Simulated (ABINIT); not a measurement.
# Band structure of BN

BN in the hexagonal space group P6₃/mmc; a = 2.504 Å and c = 6.661 Å. These bands were computed with PBE in ABINIT (a plane-wave cutoff of 980 eV). Dots are the computed points. Zero is the top of the valence band.

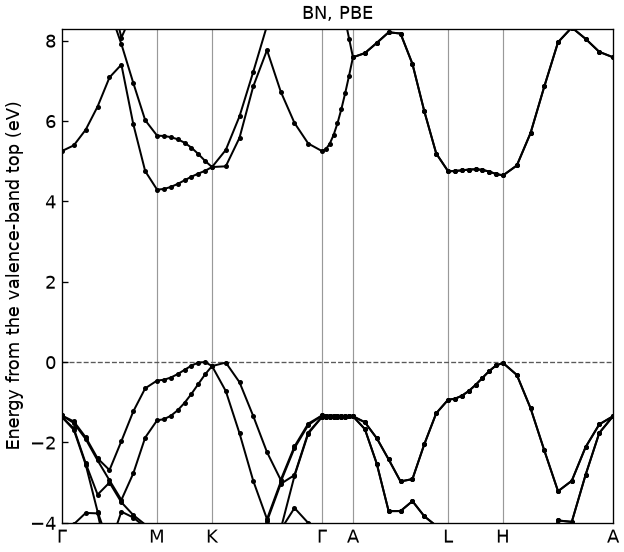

On the lines shown, the highest filled state is between K and M (about 12 % of the way from K), the lowest empty one at M. That makes an indirect gap of 4.29 eV. Vertical transitions start at 4.67 eV, at H. Another maximum, between K and Γ (about 13 % of the way from K), lies only 11 meV lower. Gaps from PBE tend to fall short of measured ones, often by a third or more.

| point | highest filled (eV) | lowest empty (eV) | difference (eV) |
| --- | --- | --- | --- |
| Γ | −1.33 | 5.25 | 6.58 |
| M | −0.46 | 4.29 | 4.75 |
| K | −0.10 | 4.85 | 4.95 |
| A | −1.35 | 7.59 | 8.93 |
| L | −0.94 | 4.75 | 5.69 |
| H | −0.02 | 4.65 | 4.67 |

Measured cost of this study's runs, whether or not they are used above (ABINIT, PBE, BN, 4 atoms, cutoff 36 Ha), all on 8 MPI ranks of Arm Neoverse V2, shared host:

| run | k-mesh | wall time |
| --- | --- | --- |
| SCF | 9×9×4 | 6.6 s |
| bands | – | 9.4 s |

Each time is that of one step. Some steps read the files of earlier runs, which need not all be listed here.
